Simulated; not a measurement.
## WO3: electronic free energy of the static lattice less the lowest against volume, fitted and tested on a withheld row

System: WO3, 1 W and 3 O in the cell, space group Pm-3m. From the study “WO3: band edges against volume”.

Method: DFT PBEsol, scalar-relativistic, plane waves, PAW. Settings shared by all rows: cutoff 420 eV, 10×10×10 k-mesh, Gaussian occupations, smearing width 0.02 eV. A parabola through the 4 points from -12.6 to 17.6 GPa with the conduction minimum at Γ gives a gap of 0.58 eV and a slope of 5 meV/GPa at zero pressure. Semilocal functionals usually give gaps that are too small, and light masses that are too light along with them. Spin–orbit coupling is left out, which can shift and split bands of the heavier elements.

Each row is one run; the cell is scaled evenly and the fractional positions agree within 0.0002.

The table, with one value held back (times on 4 threads of Intel Xeon Platinum 8488C (Sapphire Rapids), shared host):

```tsv
volume (Å³/atom)	electronic free energy of the static lattice less the lowest (meV/atom)	time
11.654	310.5	1.7 s
12.34	119.2	1.2 s
12.888	33.7	1.4 s
13.3	1.1	1.4 s
14.122	0.0	1.8 s
14.533	?	1.6 s
```

What electronic free energy of the static lattice less the lowest should the row at volume = 14.533 Å³/atom hold? Fit a suitable law to the other rows.

**Law.** Energy against volume follows the Birch–Murnaghan form, which is a polynomial in the Eulerian strain: second order (which fixes B′ at 4), a parabola in t = (V/13.3)^(−2/3) − 1. In symbols, E = c0 + c1 t + c2 t², with electronic free energy of the static lattice less the lowest in meV/atom.

**Fit.** Least squares on 5 rows gives c0 = 0.72382, c1 = 1014.34 and c2 = 25508.7.

```tsv
volume (Å³/atom)	t	computed	fit	computed − fit
11.654	0.092072	310.5	310.36	0.14
12.34	0.051214	119.2	119.58	-0.38
12.888	0.0212	33.7	33.69	0.01
13.3	0	1.1	0.72	0.38
14.122	-0.039191	0.0	0.15	-0.15
```

The slope vanishes at t = -0.01988, so the minimum lies at V = 13.3 × (1 + t)^(−3/2) = 13.71 Å³/atom. There B = V d²E/dV² = (4/9)(1 + t)² (d²E/dt²) / V = 255 GPa.

**Prediction.** At volume = 14.533 Å³/atom, t = -0.057392, so the law predicts 26.53 meV/atom. The computed value is 25.2 meV/atom, 1.33 below the prediction. The row lies beyond the fitted rows, so this is an extrapolation. The miss is 5.2 times the rms residual of the fit, 0.26.

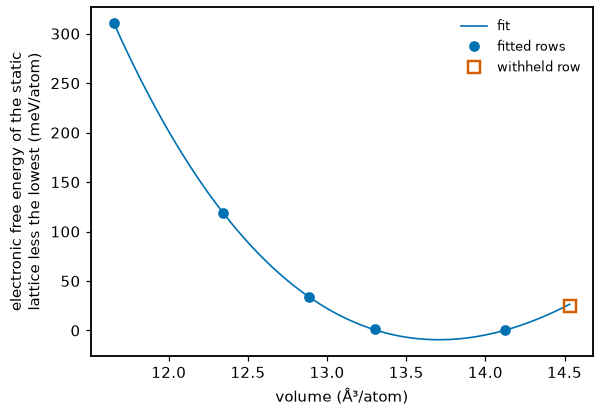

The rows, the fitted law and the withheld row.

[Launcher and loader lines and one remark on files are left out of these logs.]

[Logs are printed without paths, hosts, clocks, repeated set-up lines and the standing remarks that a program may print on its own settings, such as how far it seeks lower states.]

[Hosts, paths, dates, database ids (printed as entryN), source tags and the programs' standing remarks are cut or masked in the printed files.]
